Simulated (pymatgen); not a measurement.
# TiMnO₃ seen with X-rays and with neutrons

TiMnO₃, trigonal, space group R3c (No. 161), with a = 5.205 Å and c = 13.700 Å. Both patterns were computed from this one structure by kinematic theory, for X-rays of 0.5 Å and neutrons of 1 Å (nuclear scattering alone). The axis d doesn’t depend on the wavelength, so lines of the same planes stand at the same place.

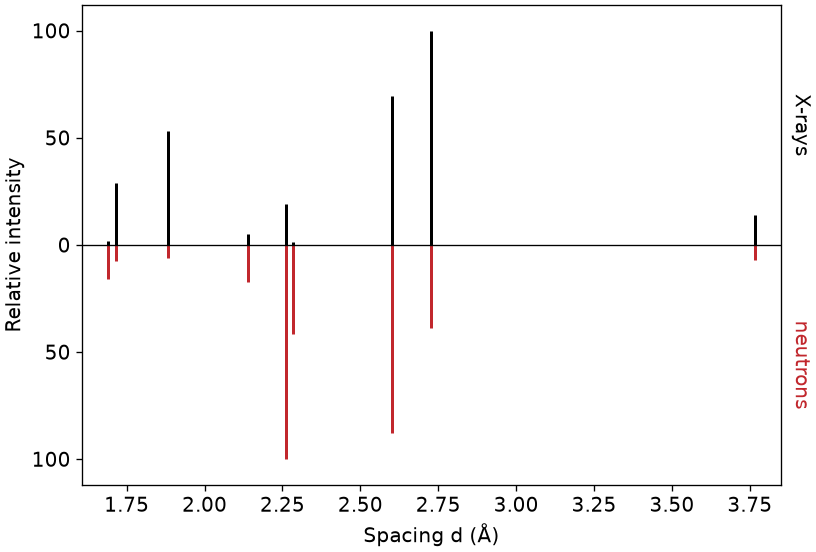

In the range that both cover, (104) (d = 2.727 Å) is the strongest line with X-rays and (113) (d = 2.261 Å) with neutrons. (113) goes from 19 % with X-rays to 100 % with neutrons. (104) goes from 100 % with X-rays to 39 % with neutrons. X-rays scatter from electrons, so Mn with 25 of them outweighs O with 8, and the atoms' scattering falls off towards small d. Neutrons scatter from nuclei, without such a fall-off, and with scattering lengths that have nothing to do with the number of electrons: −3.7 fm for Mn, −3.4 fm for Ti and 5.8 fm for O. The negative sign of Mn and Ti means a phase opposite to that of the other nuclei. The X-ray pattern was computed with the atoms at rest, the neutron pattern with B factors of 0.5 to 0.7 Å². Both patterns are scaled to their strongest line in the range shown; lines under about 0.5 % are missing.

Run times and hardware (pymatgen, TiMnO3), all on 1 thread of Arm Neoverse V2, shared host:

| run | wall time |
| --- | --- |
| X-ray powder pattern | 1.3 s |
| neutron powder pattern | 1.2 s |
